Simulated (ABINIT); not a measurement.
SnS2 (Berndtite-2T), treated twice.

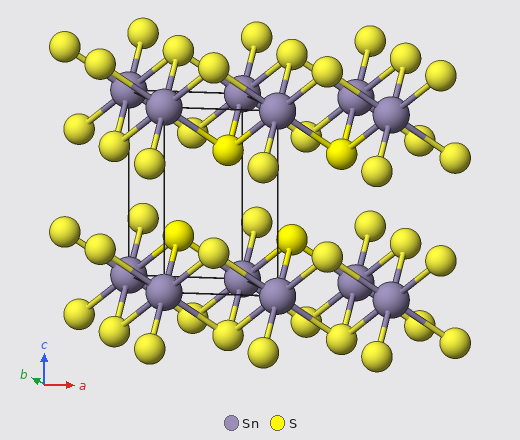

The structure (tin purple, sulfur yellow). 2×1×1 cells are drawn. Some periodic images of atoms are drawn too.

The database entry behind the starting cell differs from later determinations by our own check (c about 0.5 % short), so it need not match the best structure at ambient conditions.

```
Sn S
1.0
     3.63900    0.00000    0.00000
    -1.81950    3.15147    0.00000
     0.00000    0.00000    5.86800
Sn S
1 2
Direct
  0.00000 0.00000 0.00000
  0.33333 0.66667 0.25000
  0.66667 0.33333 0.75000
```

The cell and positions come from the Crystallography Open Database and are kept as given unless a step says otherwise.

The first (ABINIT, G0W0 on LDA, norm-conserving files, 3×3×2 mesh, 220 bands, screening to 179.6 eV, Godby-Needs plasmon pole) moved the gap on the mesh from 1.72 eV to 2.86 eV.

What gap does the second give (ABINIT, evGW0 on LDA, norm-conserving files, 3×3×2 mesh, 220 bands, screening to 179.6 eV, Godby-Needs plasmon pole, carried to self-consistency)?

2.93 eV, that is +0.08 eV from the first. Updating the levels in G widens the gap a little.

A denser mesh or path gives a starting gap of 1.23 eV: the GW mesh misses a band edge, so its gaps are not the fundamental one.

The 3×3×2 mesh is coarse for this cell, which bears on the long-range parts of exchange and screening.

Measured cost of this study's runs, whether or not they are used above (ABINIT, LDA, SnS2, 3 atoms, cutoff 38 Ha), all on 4 MPI ranks of Arm Neoverse V2, shared host:

| run | k-mesh | bands | screening cutoff | frequencies | runs | wall time |
| --- | --- | --- | --- | --- | --- | --- |
| SCF | 6×6×4 | – | – | – | 1 | 21 s |
| states at fixed density | 3×3×2 | 242 | – | – | 1 | 84 s |
| screening | 3×3×2 | 220 | 6.6 Ha | plasmon pole | 1 | 40 s |
| G0W0 self-energy | 3×3×2 | 220 | 6.6 Ha | plasmon pole | 1 | 18 s |
| evGW0 self-energy, one cycle | 3×3×2 | 220 | 6.6 Ha | plasmon pole | 4 | 2.6 min each |

Each time is that of one step. Some steps read the files of earlier runs, which need not all be listed here.

[Paths, hosts, dates, memory and timing lines, banners, echoed tables and standing remarks are left out of the program output.]

[Logs are printed without paths, hosts, clocks, repeated set-up lines and the standing remarks that a program may print on its own settings, such as how far it seeks lower states.]

[Runs of the session that timed out or met a known fault of the program may be left out.]

[Hosts, paths, dates, database ids (printed as entryN), source tags and the programs' standing remarks are cut or masked in the printed files.]

[G0W0 gaps are taken among the corrected bands and points alone; a level outside them can change the order at an edge.]

[Where the unnamed code stands beside ABINIT at settings called matched, ABINIT's density can come from a denser mesh and the files from another edition; pairs whose starting gaps differed by over 0.03 eV were left out, so agreement reads better than it is.]
